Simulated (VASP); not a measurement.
# Electron bands of BaC₂ under strain

BaC₂ in the tetragonal space group I4/mmm, with a = 4.407 Å and c = 7.269 Å. Calculated in VASP with the LDA functional (10 × 10 × 10 k-points). Changes of the cell edges count from the unstrained cell. Each panel has its zero at its own valence-band top.

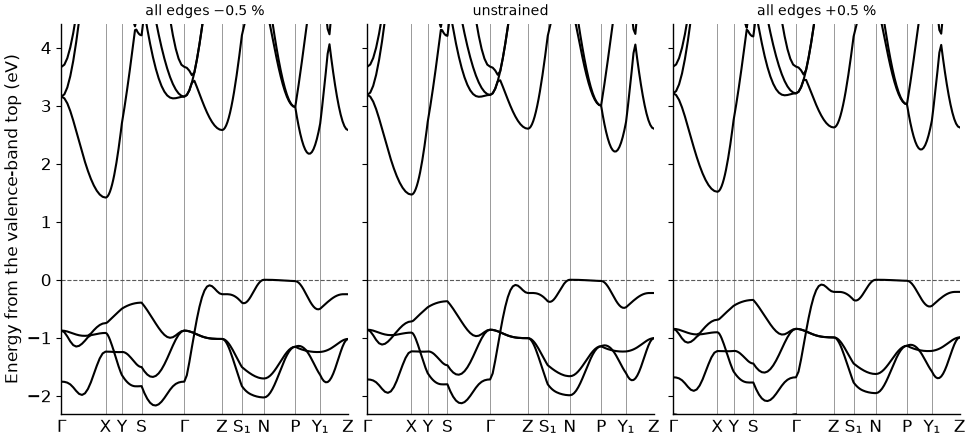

```
            cell  gap on the path (eV)  smallest vertical gap (eV)  valence top  conduction bottom
all edges −0.5 %                  1.42                        2.16            N                  X
      unstrained                  1.47                        2.19            N                  X
all edges +0.5 %                  1.52                        2.21            N                  X
```

The gap on this path is largest at all edges +0.5 %, 1.52 eV, and smallest at all edges −0.5 %, 1.42 eV. Gaps from LDA tend to fall short of measured ones, often by a third or more. Spin–orbit coupling isn't included. Whether BaC₂ takes this structure at room conditions isn't tested here.

Run times and hardware (VASP, SCF and bands, LDA, BaC2, 3 atoms, k-mesh 10×10×10, cutoff 520 eV): 3 runs, 73 to 74 s each, on 4 MPI ranks of Intel Xeon Platinum 8259CL at 2.50GHz (Skylake/Cascade Lake), shared host.
